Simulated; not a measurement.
Ga17SiN18: geometry relaxation (part 4 of 4)

Continued. System: Ga17SiN18 (defect cell, 36 atoms in the cell). Method: DFT LDA, scalar-relativistic, plane waves, PAW, spin-polarised; cutoff 420 eV, 2×2×2 k-mesh, Gaussian smearing of 0.01 eV, collinear spins. The structure derives from a Materials Project entry. It belongs to a series of runs on one base structure; here: Si on a Ga site (b), charge +0, atoms relaxed at the host's cell.

**Trajectory as extended XYZ (Å, eV, eV/Å), 5 frames, from step=1 to step=5**
```
36
Lattice="4.7277 -2.7295 5.1385 0.0000 5.4591 5.1385 -4.7277 -2.7295 5.1385" Properties=species:S:1:pos:R:3:forces:R:3 step=1 energy=-70377.43066
Si    0.0658   -1.8926    7.7847   -0.4827   0.8661  -1.4604
Ga   -1.5759    0.9098    7.7041    0.1618   0.0394   0.0307
Ga    3.1518   -1.8197    7.7041   -0.1761   0.0401  -0.0702
Ga   -3.1518   -1.8197    7.7041   -0.1277  -0.2665   0.1498
Ga    1.5759    0.9098    7.7041   -0.2135   0.5019   0.1225
Ga    1.5759    0.9098   12.8426    0.4356  -0.2763   0.1479
Ga    0.0000    3.6394    7.7041    0.0336  -0.0661   0.0503
Ga    0.0000   -1.8197   12.8426    0.0351   0.0244   0.1886
Ga   -1.5759    0.9098   12.8426   -0.4504  -0.1401   0.0832
Ga   -1.5759   -0.9098   10.2734    0.0636   0.0236   0.0166
Ga   -3.1518    1.8197   10.2734   -0.1012  -0.0314   0.0194
Ga    1.5759   -0.9098   10.2734    1.9695   1.1743   0.9112
Ga    0.0000    1.8197    5.1349   -0.0146   0.0846   0.0622
Ga    0.0000    1.8197   10.2734   -0.0225   0.1349  -1.0362
Ga    0.0000   -3.6394   10.2734    0.1353  -0.9671   0.4671
Ga   -1.5759   -0.9098    5.1349    0.1804  -0.1179  -0.1856
Ga    3.1518    1.8197   10.2734    0.1104  -0.1218  -0.0048
Ga    1.5759   -0.9098    5.1349   -0.2319  -0.0160  -1.4077
N     0.1723   -1.8556    9.6666   -3.0161  -0.1838  -3.0991
N    -1.5759    0.9098    9.6383    0.1273  -0.2021  -0.0252
N    -1.5759    0.9098    4.4998    0.1066   0.0684  -0.0497
N     1.5759    0.9098    4.4998    0.3111   0.0184  -0.1077
N     1.5759    0.9098    9.6383   -0.0113  -0.1025  -0.0796
N    -3.1518   -1.8197    4.4998   -0.0299  -0.0528   0.0024
N     0.0000   -1.8197    4.4998   -0.0305  -0.0517  -0.0881
N     0.0000    3.6394    4.4998   -0.0041   0.0070  -0.0292
N     3.1518   -1.8197    4.4998    0.1310   0.2311  -0.0279
N    -1.5475   -0.9507    7.0836    1.8241  -0.8238   1.0053
N    -3.1518    1.8197    7.0690   -0.0257  -0.0229  -0.0459
N     1.4739   -0.8647    6.9769   -0.6375  -2.0239   2.9372
N     0.0000    1.8197    1.9305   -0.1396   0.0706  -0.1431
N     0.0000    1.8197    7.0690   -0.0611   0.0290   0.0039
N     0.0003   -3.6466    7.0206    0.1389   2.0742   1.8934
N    -1.5759   -0.9098    1.9305   -0.1561   0.1507  -0.0738
N     3.1518    1.8197    7.0690    0.0989  -0.0807  -0.1478
N     1.5759   -0.9098    1.9305    0.0693   0.0087  -0.0101
36
Lattice="4.7277 -2.7295 5.1385 0.0000 5.4591 5.1385 -4.7277 -2.7295 5.1385" Properties=species:S:1:pos:R:3:forces:R:3 step=2 energy=-70378.36557
Si    0.0299   -1.8478    7.7235   -0.2857   0.4254  -0.6026
Ga   -1.5714    0.9127    7.7045    0.0772   0.1375   0.0498
Ga    3.1808   -1.8371    7.7185   -0.2304   0.0638  -0.1064
Ga   -3.1467   -1.8248    7.7061   -0.2139  -0.2350   0.1140
Ga    1.5715    0.9044    7.7115   -0.1065   0.3877   0.1227
Ga    1.5843    0.9055   12.8466    0.2794  -0.1292   0.0563
Ga    0.0029    3.6362    7.7016    0.0280  -0.0172   0.0135
Ga    0.0032   -1.8203   12.8448    0.0102  -0.0093   0.1449
Ga   -1.5808    0.9126   12.8485   -0.2922  -0.0922   0.1144
Ga   -1.5970   -0.8968   10.2783    0.2349  -0.1117  -0.1015
Ga   -3.1504    1.8173   10.2726   -0.0808   0.0147   0.0263
Ga    1.5600   -0.9216   10.2557    1.1836   0.6370   0.5281
Ga    0.0064    1.8187    5.1378   -0.0677   0.0751   0.0259
Ga    0.0042    1.8264   10.2825    0.0148  -0.0079  -0.6888
Ga    0.0017   -3.6341   10.2584    0.0844  -0.5679   0.2677
Ga   -1.5637   -0.9175    5.1404    0.0074  -0.0307  -0.2554
Ga    3.1569    1.8166   10.2682    0.0393  -0.0456   0.0197
Ga    1.5691   -0.9171    5.1579   -0.0165   0.0133  -0.9942
N     0.0877   -1.8329    9.5685   -1.6146  -0.0794  -2.0523
N    -1.5685    0.9141    9.6385    0.0487  -0.0994   0.0457
N    -1.5698    0.9057    4.5098   -0.0237  -0.0276  -0.0280
N     1.5793    0.8993    4.5015    0.1135   0.0159   0.0263
N     1.5754    0.9057    9.6428   -0.0538  -0.0325   0.0047
N    -3.1451   -1.8213    4.5028   -0.0183   0.0515   0.0019
N     0.0048   -1.8234    4.4950   -0.0127   0.0156   0.0770
N     0.0044    3.6360    4.4990    0.0097   0.0024  -0.0121
N     3.1493   -1.8141    4.5051    0.0552   0.0786  -0.0015
N    -1.5268   -0.9529    7.0974    1.7574  -0.8319   0.7043
N    -3.1524    1.8159    7.0566   -0.0981  -0.0472  -0.0932
N     1.4985   -0.9185    7.0473   -0.9657  -1.4021   1.6813
N     0.0074    1.8226    1.9182   -0.0338   0.0948  -0.0931
N     0.0020    1.8184    7.0696    0.0081  -0.0790  -0.0185
N     0.0031   -3.5912    7.0647    0.0613   1.7664   1.2100
N    -1.5736   -0.9144    1.9243   -0.0797   0.0795   0.0228
N     3.1512    1.8172    7.0726    0.1074  -0.0463  -0.1888
N     1.5769   -0.9112    1.9283    0.0748   0.0317  -0.0196
36
Lattice="4.7277 -2.7295 5.1385 0.0000 5.4591 5.1385 -4.7277 -2.7295 5.1385" Properties=species:S:1:pos:R:3:forces:R:3 step=3 energy=-70378.93162
Si    0.0057   -1.8216    7.7044   -0.0307  -0.0238   0.0235
Ga   -1.5654    0.9212    7.7098    0.0562  -0.3058  -0.0068
Ga    3.1638   -1.8339    7.7162   -0.2224   0.0800  -0.1044
Ga   -3.1542   -1.8355    7.7127    0.2393   0.1114  -0.0408
Ga    1.5713    0.9191    7.7195    0.0098  -0.2286  -0.1234
Ga    1.5968    0.9031   12.8541   -0.2461   0.2330  -0.1148
Ga    0.0049    3.6362    7.6921   -0.0290   0.0268  -0.0198
Ga    0.0077   -1.8223   12.8526   -0.0639  -0.0119  -0.0183
Ga   -1.5914    0.9076   12.8569    0.2734   0.1503  -0.1131
Ga   -1.5856   -0.9058   10.2624    0.2657  -0.1335  -0.1522
Ga   -3.1509    1.8151   10.2758    0.0809  -0.0137   0.0060
Ga    1.5895   -0.9080   10.2577   -0.1975  -0.1178  -0.1251
Ga    0.0045    1.8202    5.1383    0.0417  -0.0543  -0.0115
Ga    0.0056    1.8351   10.2643   -0.0472   0.0096   0.3171
Ga    0.0059   -3.6578   10.2586   -0.0236   0.2866  -0.1274
Ga   -1.5568   -0.9215    5.1232    0.0493  -0.0210   0.3008
Ga    3.1602    1.8126   10.2739   -0.0228   0.0557   0.0466
Ga    1.5647   -0.9228    5.1334    0.0046   0.0168   0.1979
N     0.0056   -1.8231    9.4801   -0.0245   0.0049   0.1163
N    -1.5644    0.9103    9.6456   -0.0579   0.0819  -0.0045
N    -1.5679    0.8996    4.5077    0.0229   0.0223   0.0332
N     1.5808    0.8982    4.5085   -0.1024  -0.0009   0.0067
N     1.5751    0.9127    9.6494    0.0334   0.0117   0.0002
N    -3.1389   -1.8218    4.5076    0.0134  -0.0566   0.0155
N     0.0057   -1.8224    4.4823   -0.0012   0.0038  -0.0693
N     0.0061    3.6354    4.5014   -0.0102   0.0025   0.0287
N     3.1492   -1.8208    4.5099   -0.0400  -0.0640   0.0279
N    -1.4429   -0.9866    7.1179   -0.1330   0.0921  -0.0351
N    -3.1573    1.8112    7.0492    0.0453   0.0180   0.0108
N     1.4556   -0.9843    7.1233    0.0833   0.0546  -0.0318
N     0.0029    1.8278    1.9116    0.0352  -0.0368   0.0285
N     0.0052    1.8137    7.0671   -0.0072   0.0742  -0.0146
N     0.0020   -3.4941    7.1235    0.0323  -0.1802  -0.0736
N    -1.5756   -0.9091    1.9276    0.0869  -0.0744  -0.0027
N     3.1656    1.8116    7.0529   -0.0438   0.0122   0.0503
N     1.5818   -0.9114    1.9278   -0.0712  -0.0249  -0.0189
36
Lattice="4.7277 -2.7295 5.1385 0.0000 5.4591 5.1385 -4.7277 -2.7295 5.1385" Properties=species:S:1:pos:R:3:forces:R:3 step=4 energy=-70378.95562
Si    0.0045   -1.8228    7.7039    0.0008  -0.0005  -0.0051
Ga   -1.5617    0.9087    7.7110   -0.0084   0.0132   0.0015
Ga    3.1534   -1.8322    7.7112    0.0142   0.0019   0.0008
Ga   -3.1441   -1.8321    7.7111   -0.0163   0.0009   0.0012
Ga    1.5708    0.9088    7.7113    0.0099   0.0121  -0.0002
Ga    1.5870    0.9141   12.8496    0.0059  -0.0127   0.0006
Ga    0.0045    3.6362    7.6928   -0.0002   0.0014   0.0020
Ga    0.0047   -1.8227   12.8548   -0.0002  -0.0004  -0.0035
Ga   -1.5782    0.9141   12.8497   -0.0040  -0.0138   0.0014
Ga   -1.5711   -0.9131   10.2534   -0.0202   0.0114   0.0259
Ga   -3.1480    1.8161   10.2748   -0.0167  -0.0100  -0.0037
Ga    1.5803   -0.9132   10.2531    0.0220   0.0134   0.0273
Ga    0.0047    1.8175    5.1364   -0.0008   0.0196  -0.0024
Ga    0.0044    1.8359   10.2792    0.0024  -0.0141  -0.0163
Ga    0.0046   -3.6419   10.2532   -0.0007  -0.0263   0.0274
Ga   -1.5544   -0.9228    5.1406   -0.0115   0.0084  -0.0163
Ga    3.1570    1.8163   10.2748    0.0178  -0.0110  -0.0025
Ga    1.5636   -0.9226    5.1409    0.0132   0.0060  -0.0177
N     0.0045   -1.8227    9.4778    0.0002   0.0002  -0.0131
N    -1.5636    0.9114    9.6474   -0.0035   0.0037  -0.0043
N    -1.5708    0.8976    4.5092    0.0006   0.0002  -0.0061
N     1.5803    0.8976    4.5091   -0.0036   0.0010  -0.0064
N     1.5727    0.9115    9.6476    0.0014   0.0031  -0.0040
N    -3.1392   -1.8185    4.5091    0.0007  -0.0028  -0.0055
N     0.0047   -1.8229    4.4843   -0.0003   0.0002   0.0094
N     0.0045    3.6363    4.5051    0.0002   0.0010   0.0034
N     3.1484   -1.8183    4.5091   -0.0023  -0.0037  -0.0050
N    -1.4439   -0.9865    7.1218   -0.0132   0.0065  -0.0007
N    -3.1552    1.8121    7.0501    0.0024  -0.0009   0.0060
N     1.4531   -0.9864    7.1222    0.0123   0.0048  -0.0030
N     0.0045    1.8260    1.9118    0.0022  -0.0044   0.0055
N     0.0047    1.8133    7.0659   -0.0009   0.0036  -0.0009
N     0.0044   -3.4954    7.1221    0.0005  -0.0135  -0.0026
N    -1.5742   -0.9113    1.9274    0.0036  -0.0015   0.0002
N     3.1645    1.8118    7.0503   -0.0042   0.0042   0.0057
N     1.5832   -0.9113    1.9273   -0.0034  -0.0013   0.0009
36
Lattice="4.7277 -2.7295 5.1385 0.0000 5.4591 5.1385 -4.7277 -2.7295 5.1385" Properties=species:S:1:pos:R:3:forces:R:3 step=5 energy=-70378.95591
Si    0.0046   -1.8228    7.7032    0.0001   0.0000   0.0019
Ga   -1.5620    0.9092    7.7111   -0.0005  -0.0002  -0.0001
Ga    3.1538   -1.8321    7.7112   -0.0002   0.0006  -0.0002
Ga   -3.1447   -1.8321    7.7112    0.0001   0.0004  -0.0003
Ga    1.5711    0.9092    7.7112    0.0007  -0.0003  -0.0003
Ga    1.5873    0.9136   12.8496   -0.0006   0.0000  -0.0002
Ga    0.0046    3.6363    7.6941    0.0001   0.0002  -0.0012
Ga    0.0046   -1.8228   12.8543   -0.0001   0.0000  -0.0014
Ga   -1.5781    0.9136   12.8496    0.0006  -0.0001  -0.0003
Ga   -1.5721   -0.9125   10.2545    0.0005  -0.0003   0.0011
Ga   -3.1490    1.8156   10.2750    0.0001   0.0000   0.0004
Ga    1.5813   -0.9125   10.2545   -0.0004  -0.0002   0.0013
Ga    0.0046    1.8186    5.1365    0.0001   0.0001   0.0002
Ga    0.0046    1.8350   10.2780    0.0003  -0.0023   0.0001
Ga    0.0046   -3.6434   10.2545    0.0001   0.0005   0.0011
Ga   -1.5553   -0.9222    5.1395   -0.0020   0.0012   0.0001
Ga    3.1582    1.8156   10.2750    0.0000  -0.0001   0.0002
Ga    1.5645   -0.9222    5.1395    0.0022   0.0011  -0.0002
N     0.0046   -1.8228    9.4774   -0.0001  -0.0001   0.0013
N    -1.5643    0.9116    9.6473   -0.0011   0.0004  -0.0008
N    -1.5706    0.8982    4.5088    0.0005   0.0006  -0.0010
N     1.5797    0.8982    4.5088   -0.0008   0.0007  -0.0008
N     1.5735    0.9117    9.6473    0.0008   0.0003  -0.0008
N    -3.1395   -1.8192    4.5088   -0.0002  -0.0009  -0.0010
N     0.0046   -1.8228    4.4853   -0.0002   0.0000   0.0007
N     0.0046    3.6363    4.5046   -0.0001   0.0000  -0.0002
N     3.1486   -1.8192    4.5088    0.0000  -0.0009  -0.0006
N    -1.4446   -0.9861    7.1214   -0.0056   0.0030  -0.0018
N    -3.1552    1.8120    7.0508    0.0011   0.0005   0.0020
N     1.4537   -0.9861    7.1215    0.0056   0.0032  -0.0019
N     0.0046    1.8258    1.9123    0.0001  -0.0012   0.0020
N     0.0046    1.8139    7.0661    0.0000  -0.0001   0.0002
N     0.0046   -3.4961    7.1215   -0.0001  -0.0066  -0.0020
N    -1.5737   -0.9116    1.9276    0.0000  -0.0001   0.0002
N     3.1644    1.8120    7.0508   -0.0012   0.0005   0.0021
N     1.5828   -0.9116    1.9276    0.0002   0.0000   0.0003
```

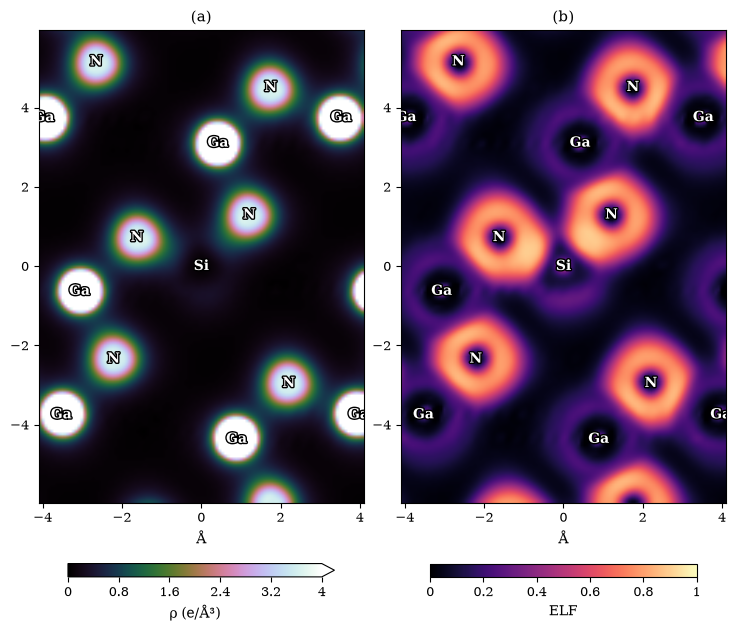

Fig. 1: (a) valence electron density; (b) electron localisation function on the (101̄) plane of the calculation cell. Atoms in the plane: Si, Ga and N. Ga–N (1.93 Å): ρ is about 0.77 e/Å³ halfway; the ELF is about 0.50 at the midpoint. Ga–N (1.99 Å): ρ is about 0.69 e/Å³ halfway; the ELF is about 0.45 at the midpoint. Away from the nuclei the density in this plane falls to 0.01 e/Å³ at its lowest. The plotted fields are those of the smooth pseudo-waves, so they aren't physical inside the PAW spheres.

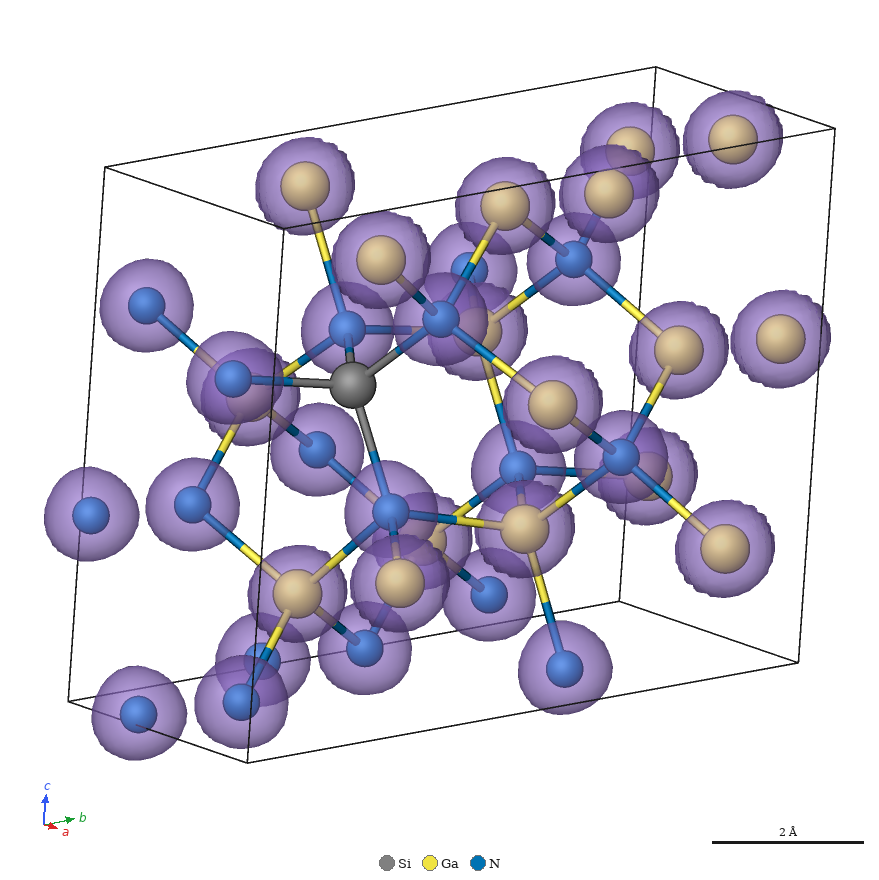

Fig. 2: Isosurface of the valence electron density at 1.5 e/Å³ (purple), seen slightly off an axis. Sticks mark near contacts. The outline is the calculation cell. At this value the density breaks into separate islands; it holds about 60 % of the electrons treated as valence (semicore included). It is pinched off along the Si–N (1.77 Å), Ga–N (1.92 Å) and Ga–N (1.98 Å) contacts. On the grid the lowest density along these lines, outside the cores, is 0.81 e/Å³ (Si–N, 1.77 Å), 0.78 e/Å³ (Ga–N, 1.92 Å) and 0.68 e/Å³ (Ga–N, 1.98 Å).

Cost: the LDA relaxation behind this (36 atoms in its input) took 4.6 min on 4 threads of AMD EPYC (Zen 3), with a peak memory of 1.8 GiB. Command: `dft run input.yaml --threads 4 --pin off --max-ram 8192MiB --backend cpu --events-out ev --progress --plain --runs-dir out`. The machine was shared, and the program was a development build.
